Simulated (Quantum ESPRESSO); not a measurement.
BP, space group F-43m: vibrational modes at Γ.

Level of theory: DFT LDA, scalar-relativistic, plane waves, PseudoDojo norm-conserving pseudopotentials, in Quantum ESPRESSO 7.5. Run with cutoff 84 Ry, 12×12×12 k-mesh, fixed occupations, acoustic sum rule “simple”.

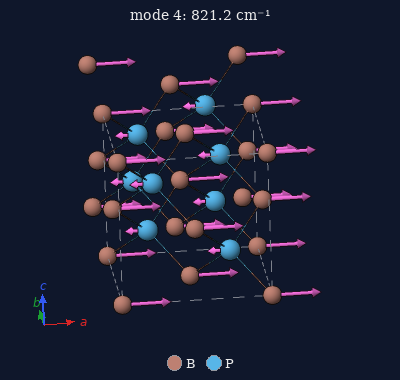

Displacement patterns of mode 4 at Γ; arrows are exaggerated. Bonds to atoms that aren't drawn are left out. 1×2×1 conventional cells are drawn. Some periodic images of atoms are drawn too.

Describe the result.

The highest mode in this list at Γ, 821.2 cm⁻¹, is mostly motion of B (74 % of the kinetic energy). 2 atoms give 6 modes, of which three are translations at zero and 3 are optical. In the optical mode the centre of mass rests, so B takes the share M(P)/(M(B) + M(P)) = 74 % of the kinetic energy.

Unit eigenvectors of the mass-weighted matrix after the sum rule; no LO-TO term. Modes at Γ, with each element's share of the kinetic energy:

```csv
mode,frequency (cm⁻¹),symmetry,B %,P %
1,0.0,acoustic,26,74
2,0.0,acoustic,26,74
3,0.0,acoustic,26,74
4,821.2,T2,74,26
5,821.2,T2,74,26
6,821.2,T2,74,26
```

Measured cost of this study's runs, whether or not they are used above (LDA, BP, 2 atoms, k-mesh 12×12×12, cutoff 84 Ry), on shared hosts:

| program | run | hardware | wall time |
| --- | --- | --- | --- |
| Quantum ESPRESSO's pw.x | SCF | 4 MPI ranks of Arm Neoverse V1 | 5.6 s |
| Quantum ESPRESSO's ph.x | phonons by linear response | 4 MPI ranks of Arm Neoverse V1 | 66 s |
| Quantum ESPRESSO's dynmat.x | zone-centre modes, IR and Raman | 1 thread of Arm Neoverse V1 | 0.45 s |

Each time is that of one step. Some steps read the files of earlier runs, which need not all be listed here.

[Host names and launcher messages were left out of these logs when they were recorded.]

[Logs are printed without paths, hosts, clocks, repeated set-up lines and the standing remarks that a program may print on its own settings, such as how far it seeks lower states.]

[Hosts, paths, dates, database ids (printed as entryN), source tags and the programs' standing remarks are cut or masked in the printed files.]
